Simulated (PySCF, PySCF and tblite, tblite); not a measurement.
# C₃H₆O₂: conformers and averaged spectra, part 2 of 2

PySCF and tblite. Atoms count from 0. Earlier steps stand in the parts before.

### 10 Couplings, conformer 2: B3LYP/pcJ-1

Job settings and geometry (Å):

```
{"job": {"xc": "B3LYP", "basis": "pcJ-1", "kind": "j"}, "charge": 0, "multiplicity": 1}
C     -1.235771     0.476685    -0.185398
C     -0.317956    -0.608008     0.362757
C      1.147006    -0.273368     0.273398
O      1.939212    -0.346758     1.175131
O      1.502929     0.118722    -0.961070
H     -2.288451     0.169271    -0.104612
H     -1.017229     0.681084    -1.242986
H     -1.117770     1.417929     0.372824
H     -0.466730    -1.544171    -0.202913
H     -0.526933    -0.828389     1.418225
H      2.453709     0.305160    -0.921477
```

Log:

```text
coarse grid: 9152 points
cycle   1  E = -268.1790969515  dE =  6.568e-01  |g| = 9.968e-01  |ddm| = 2.559e+00
cycle   2  E = -267.7756423928  dE =  4.035e-01  |g| = 1.796e+00  |ddm| = 1.722e+00
cycle   3  E = -268.3362962107  dE = -5.607e-01  |g| = 3.401e-01  |ddm| = 1.268e+00
cycle   4  E = -268.3567599198  dE = -2.046e-02  |g| = 9.117e-02  |ddm| = 2.433e-01
cycle   5  E = -268.3579415360  dE = -1.182e-03  |g| = 2.829e-02  |ddm| = 5.594e-02
cycle   6  E = -268.3581146022  dE = -1.731e-04  |g| = 5.561e-03  |ddm| = 2.170e-02
cycle   7  E = -268.3581205076  dE = -5.905e-06  |g| = 1.416e-03  |ddm| = 3.817e-03
final grid: 88272 points
cycle   8  E = -268.4168046931  dE = -1.300e-04  |g| = 7.259e-03  |ddm| = 1.435e-02
cycle   9  E = -268.4167872000  dE =  1.749e-05  |g| = 1.175e-02  |ddm| = 1.141e-02
cycle  10  E = -268.4168134932  dE = -2.629e-05  |g| = 2.310e-03  |ddm| = 8.001e-03
cycle  11  E = -268.4168143406  dE = -8.474e-07  |g| = 7.856e-04  |ddm| = 1.709e-03
cycle  12  E = -268.4168144538  dE = -1.131e-07  |g| = 1.895e-04  |ddm| = 4.783e-04
cycle  13  E = -268.4168144598  dE = -6.094e-09  |g| = 1.707e-05  |ddm| = 9.930e-05
cycle  14  E = -268.4168144599  dE = -5.173e-11  |g| = 3.039e-06  |ddm| = 1.375e-05
converged SCF energy = -268.4168144599

Indirect spin-spin couplings (Hz)
  i      j    bonds     total        FC       PSO       DSO        SD
  0 C    1 C    1     35.240    35.239    -0.183     0.185         -
  0 C    2 C    2     -2.083    -1.939    -0.193     0.048         -
  0 C    3 O    3     -0.610    -0.647    -0.010     0.047         -
  0 C    4 O    3     -0.901    -1.007     0.116    -0.011         -
  0 C    5 H    1    134.763   133.007     1.178     0.577         -
  0 C    6 H    1    137.107   135.454     1.020     0.632         -
  0 C    7 H    1    133.872   132.112     1.146     0.614         -
  0 C    8 H    2     -5.558    -5.597     0.230    -0.191         -
  0 C    9 H    2     -2.916    -2.964     0.274    -0.227         -
  0 C   10 H    4      0.310     0.339     0.490    -0.519         -
  1 C    2 C    1     60.266    61.659    -1.710     0.317         -
  1 C    3 O    2     -2.408    -3.579     1.132     0.040         -
  1 C    4 O    2    -18.472   -18.886     0.415    -0.001         -
  1 C    5 H    2     -2.994    -3.040     0.212    -0.166         -
  1 C    6 H    2     -4.640    -4.700     0.205    -0.145         -
  1 C    7 H    2     -3.144    -3.159     0.168    -0.154         -
  1 C    8 H    1    129.706   127.837     0.979     0.890         -
  1 C    9 H    1    140.035   138.432     0.724     0.879         -
  1 C   10 H    3      6.558     6.678     0.645    -0.764         -
  2 C    3 O    1     30.713    16.711    14.103    -0.101         -
  2 C    4 O    1     34.275    27.491     6.927    -0.143         -
  2 C    5 H    3     13.125    13.090     0.348    -0.314         -
  2 C    6 H    3      2.540     2.644    -0.207     0.103         -
  2 C    7 H    3      2.446     2.370    -0.096     0.172         -
  2 C    8 H    2     -7.577    -7.666    -0.100     0.188         -
  2 C    9 H    2     -5.344    -5.003    -0.493     0.152         -
  2 C   10 H    2     -6.223    -4.613    -1.214    -0.396         -
  3 O    5 H    4     -0.295    -0.273    -0.235     0.213         -
  3 O    6 H    4      0.217     0.087    -0.086     0.216         -
  3 O    8 H    3     -1.568    -1.672    -0.131     0.235         -
  3 O    9 H    3     -0.726    -1.164     0.428     0.009         -
  3 O   10 H    3      1.668    -0.834     2.496     0.005         -
  4 O    5 H    4      0.195     0.136    -0.110     0.169         -
  4 O    8 H    3      0.928     0.878     0.029     0.021         -
  4 O    9 H    3     -6.100    -6.194    -0.202     0.296         -
  4 O   10 H    1    -74.670   -64.167   -10.145    -0.358         -
  5 H    6 H    2    -14.221   -14.299     2.649    -2.571         -
  5 H    7 H    2    -14.288   -14.353     2.636    -2.571         -
  5 H    8 H    3      5.480     5.578     0.375    -0.473         -
  5 H    9 H    3      3.686     3.791     0.456    -0.561         -
  5 H   10 H    5     -0.291    -0.166     1.964    -2.090         -
  6 H    7 H    2    -13.869   -13.956     2.505    -2.418         -
  6 H    8 H    3      4.569     4.653     0.350    -0.434         -
  6 H    9 H    3     17.449    17.521     2.713    -2.784         -
  7 H    8 H    3     17.621    17.704     2.711    -2.794         -
  7 H    9 H    3      4.308     4.408     0.436    -0.535         -
  8 H    9 H    2    -15.730   -15.873     2.163    -2.020         -
  8 H   10 H    4     -0.774    -0.597     2.322    -2.499         -
  9 H   10 H    4      2.586     2.793     2.386    -2.593         -
```

It took 14 s on 1 thread of Arm Neoverse V2, shared host; peak memory 0.84 GiB.

In short: HOMO -7.72 eV, LUMO -0.04 eV; dipole 1.78 D.

### 11 Boltzmann average: properties at WP04/pcSseg-1 in chloroform

Job settings and geometry (Å):

```
{"job": {"study": "conf", "smiles": "CCC(=O)O", "search": {"seed": 4877, "n_embed": 90, "ff_keep": 18, "window": 3.0, "nmax": 8, "temps": [180, 230, 298.15, 330, 400], "t_ref": 298.15, "order": 0.0005, "geom": true}, "level": {"nmr": {"xc": "WP04", "basis": "pcSseg-1", "solvent": "chloroform"}, "sp": {"xc": "B3LYP", "basis": "def2-TZVP", "solvent": "chloroform"}, "j": {"xc": "B3LYP", "basis": "pcJ-1", "top": 4}}, "kind": "conf"}, "charge": 0, "multiplicity": 1}
C     -1.408331     0.329813     0.220249
C     -0.270707    -0.461298    -0.391897
C      1.079324     0.147871    -0.127030
O      1.288059     1.120966     0.548456
O      2.062815    -0.530753    -0.736663
H     -1.285008     0.417697     1.308993
H     -2.374606    -0.153356     0.017474
H     -1.440922     1.351476    -0.184681
H     -0.376992    -0.566214    -1.484479
H     -0.237279    -1.495892    -0.009269
H      2.889448    -0.080963    -0.503051
```

Log:

```text
conformer  sym    E(xTB)   E(DFT)   G(298.15 K)  weight  dipole/D
    1     Cs      0.000    0.000    0.000   0.8038    2.023
    2     C1      0.533    0.927    0.835   0.1962    2.210

mean shielding (ppm) by class
class atoms           180 K      230 K   298.15 K      330 K      400 K
  0 C  0            160.579     160.43    160.234    160.153    160.003
  1 C  1            142.356    142.167    141.917    141.815    141.625
  2 C  2             -9.969     -9.921     -9.858     -9.832     -9.783
  3 O  3            -86.274    -86.722    -87.314    -87.557    -88.007
  4 O  4            112.966    112.898    112.809    112.772    112.705
  5 H  5,6,7         30.429     30.418     30.403     30.397     30.386
  6 H  8,9           29.179     29.185     29.193     29.196     29.202
  7 H  10            25.049     25.053     25.057     25.059     25.062
```

It took 56 s on 1 thread of Arm Neoverse V2, shared host. This counts the runs that the step sums up.

The search (ETKDG and KDG, MMFF94s, GFN2-xTB) embedded 90 structures, kept 2 distinct ones after the force field and 2 after xTB; 2 were carried on (window 3.0 kcal/mol at the search's own energies). Energies: B3LYP/def2-TZVP in chloroform with D3(BJ).

Conformer by conformer (298 K):

| no. | group | mirror pair | ΔE xTB | ΔE DFT | ΔG | weight (%) | μ (D) | C0–C1–C2–O4 (°) | O3–C2–O4–H10 (°) | A, B, C (GHz) |
| --- | --- | --- | --- | --- | --- | --- | --- | --- | --- | --- |
| 1 | Cs | no | 0.00 | 0.00 | 0.00 | 80.4 | 2.02 | -177 | 0 | 10.26, 3.85, 2.90 |
| 2 | C1 | yes | 0.53 | 0.93 | 0.83 | 19.6 | 2.21 | -51 | 0 | 9.21, 3.93, 3.06 |

Energies in kcal/mol. ΔG holds xTB vibrations and rotation, symmetry numbers and mirror pairs.

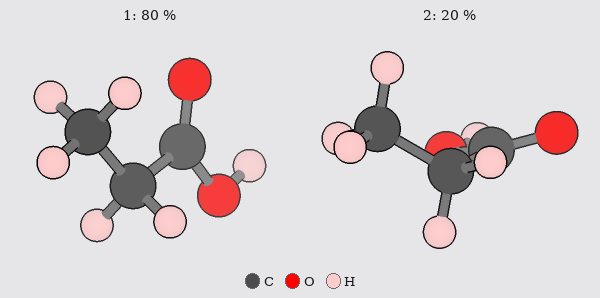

Conformers, most populated first.

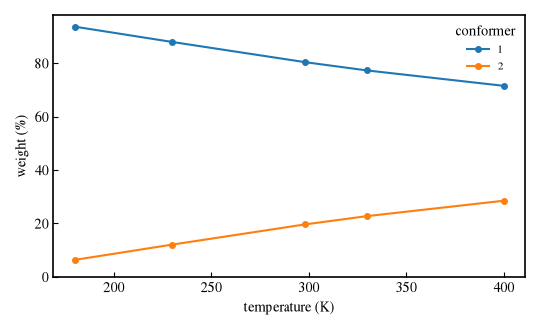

Weights against temperature.

How the weights hang on the way they are made:

| scheme | 1 | 2 | mean μ (D) |
| --- | --- | --- | --- |
| DFT free energy | 80 | 20 | 2.06 |
| DFT energy, symmetry counted | 70 | 30 | 2.08 |
| DFT energy alone | 83 | 17 | 2.06 |
| xTB energy, symmetry counted | 55 | 45 | 2.11 |
| xTB free energy | 68 | 32 | 2.08 |
| lowest conformer only | 100 | 0 | 2.02 |
| equal weights | 50 | 50 | 2.12 |

Shifts against references run at the same level (¹⁷O H2O 324.9, ¹H TMS 31.55, ¹³C TMS 173.1 ppm of shielding), by class of atoms, at 298 K:

| atoms | environment | no. 1 | no. 2 | average | measured |
| --- | --- | --- | --- | --- | --- |
| C2 | carboxylic acid carbon | 183.1 | 182.3 | 183.0 | – |
| C1 | sp3 CH2 α to a carbonyl | 30.6 | 33.9 | 31.2 | 28.5 |
| C0 | methyl carbon | 12.4 | 15.0 | 12.9 | 9.6 |
| H10 | hydrogen on an acid hydroxyl oxygen | 6.50 | 6.44 | 6.49 | – |
| H8, H9 | hydrogen on an sp3 CH2 α to a carbonyl | 2.38 | 2.27 | 2.35 | 2.36 |
| H5, H6, H7 | hydrogen on a methyl carbon | 1.11 | 1.30 | 1.14 | 1.16 |
| O3 | carbonyl oxygen | 410.7 | 418.5 | 412.2 | – |
| O4 | acid hydroxyl oxygen | 211.8 | 213.0 | 212.1 | – |

Measured: solution, not stated per compound (mostly CDCl3 or CCl4); Pretsch, Buehlmann, Badertscher, Structure Determination of Organic Compounds, 4th ed. (2009).

Couplings (Hz, B3LYP/pcJ-1; one pair named for each class, the eight largest averages at most for each number of bonds), from conformers that hold 100 % of the weight:

| pair | bonds | no. 1 | no. 2 | average |
| --- | --- | --- | --- | --- |
| C0–H5 | 1 | 134.8 | 135.2 | 134.9 |
| C1–H8 | 1 | 131.5 | 134.9 | 132.2 |
| O4–H10 | 1 | -74.4 | -74.7 | -74.5 |
| C1–C2 | 1 | 58.8 | 60.3 | 59.1 |
| C0–C1 | 1 | 40.2 | 35.2 | 39.3 |
| C2–O4 | 1 | 33.6 | 34.3 | 33.7 |
| C2–O3 | 1 | 30.6 | 30.7 | 30.7 |
| H8–H9 | 2 | -21.5 | -15.7 | -20.4 |
| C1–O4 | 2 | -19.3 | -18.5 | -19.1 |
| H5–H6 | 2 | -14.2 | -14.1 | -14.2 |
| C2–H8 | 2 | -7.2 | -6.5 | -7.1 |
| C2–H10 | 2 | -6.2 | -6.2 | -6.2 |
| C1–H5 | 2 | -3.8 | -3.6 | -3.8 |
| C0–H8 | 2 | -3.1 | -4.2 | -3.4 |
| C1–O3 | 2 | -1.7 | -2.4 | -1.8 |
| H5–H8 | 3 | 8.5 | 8.8 | 8.6 |
| C1–H10 | 3 | 7.1 | 6.6 | 7.0 |
| C2–H5 | 3 | 6.0 | 6.0 | 6.0 |
| C0–O4 | 3 | -2.3 | -0.9 | -2.0 |
| O3–H10 | 3 | 1.6 | 1.7 | 1.6 |
| O3–H8 | 3 | -1.3 | -1.1 | -1.3 |
| C0–O3 | 3 | -1.2 | -0.6 | -1.1 |
| C0–H10 | 4 | 1.6 | 0.3 | 1.4 |

Effective distances for nuclear Overhauser effects, ⟨r⁻⁶⟩^(−1/6) as a mean over all pairs of two classes, so longer than the nearest pair where a class holds remote atoms (Å): H5···H8 2.65; H8···H10 3.50; H5···H10 4.45.

### 12 What came out

The summary covers parts 1 to 2.

| quantity | value |
| --- | --- |
| conformers | 2; the first in weight is no. 1 (Cs), 80 % at 298 K |
| root-mean-square dipole | 2.06 D |
| averaged ¹³C shifts (WP04/pcSseg-1 in chloroform) | 183.0, 31.2, 12.9 ppm |
| averaged ¹H shifts (WP04/pcSseg-1 in chloroform) | 6.49, 2.35, 1.14 ppm |

Conformer 1 leads with 80 % at 298 K, and its share goes from 94 % at 180 K to 72 % at 400 K. Among conformers over 5 %, C1 differs by 3.3 ppm, while the average moves by 0.7 ppm from 180 to 400 K. Against 2 measured ¹³C shifts the average misses by 3.0 ppm, the leading conformer alone by 2.4 ppm. Against 2 measured ¹H shifts the average misses by 0.01 ppm, the leading conformer alone by 0.03 ppm. Vibration is missing from the shifts, so part of that gap is not the functional's. Protons on O, N, S or Se exchange and bind to solvent, so their values hold for the lone molecule only.
